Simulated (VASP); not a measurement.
# How the atoms sit in TiTe₂

TiTe₂ in the trigonal space group P3̄m1, with a = 3.621 Å and c = 6.218 Å. The picture shows the structure after relaxing cell and atoms with PBEsol with D3(BJ) dispersion in VASP.

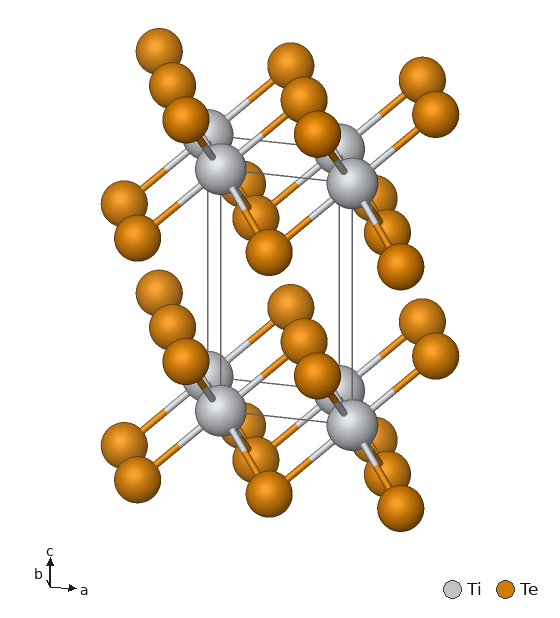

Thin lines mark the conventional cell. Atoms beyond the cell are drawn where they complete the neighbours of those inside.

## Read from the plot

1. By how many Te atoms is Ti surrounded, and in which shape?
2. And seen from Te: to which atoms is it bound?
3. Which formula do these two numbers give?

## Answers

1. Six Te, at the corners of a distorted octahedron, 2.71 Å away.
2. To three Ti.
3. Each Ti has 6 bonds to Te and each Te has 3 to Ti, so there are 6/3 = 2 Te for each Ti: TiTe₂.

The run (VASP, cell relaxation, PBEsol+D3(BJ), TiTe2, 3 atoms, k-mesh 12×12×6, cutoff 450 eV) took 8.6 min on 2 MPI ranks of AMD EPYC 7R43 (Zen 3), shared host.
